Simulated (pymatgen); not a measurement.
# RbBi₂ seen with X-rays and with neutrons

RbBi₂, cubic, space group Fd3̄m (No. 227), with a = 9.603 Å (computed by DFT). Both patterns were computed from this one structure by kinematic theory, for Cu Kα₁ radiation (1.5406 Å) and neutrons of 2.41 Å (nuclear scattering alone). The axis d doesn’t depend on the wavelength, so lines of the same planes stand at the same place.

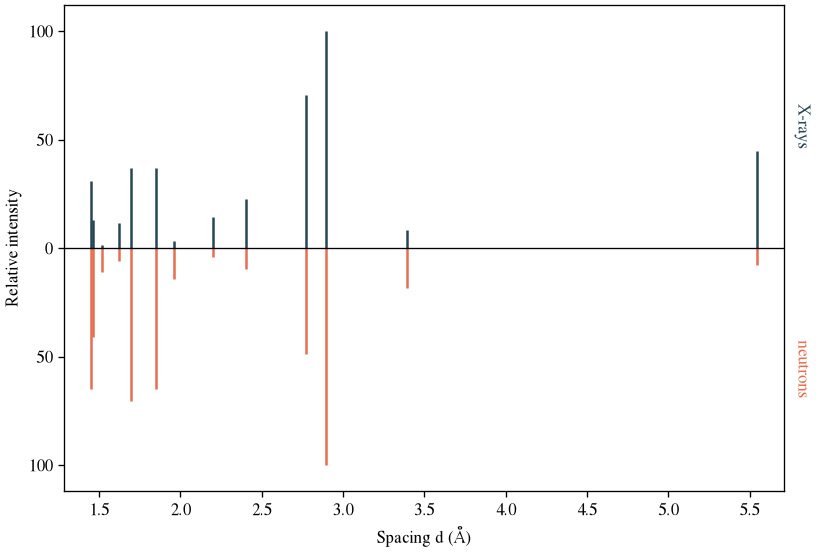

(311), at d = 2.895 Å, is the strongest line with both in the range shown. (622) goes from 31 % with X-rays to 65 % with neutrons. (111) goes from 45 % with X-rays to 8 % with neutrons. X-rays scatter from electrons, so Bi with 83 of them outweighs Rb with 37, and the atoms' scattering falls off towards small d. Neutrons scatter from nuclei, without such a fall-off, and with scattering lengths that have nothing to do with the number of electrons: 8.5 fm for Bi and 7.1 fm for Rb. Both patterns are scaled to their strongest line in the range shown; lines under about 1 % are missing.

What the underlying runs cost (pymatgen, RbBi2), all on 1 thread of Arm Neoverse N1, shared host:

| run | wall time |
| --- | --- |
| X-ray powder pattern | 5 s |
| neutron powder pattern | 3.5 s |
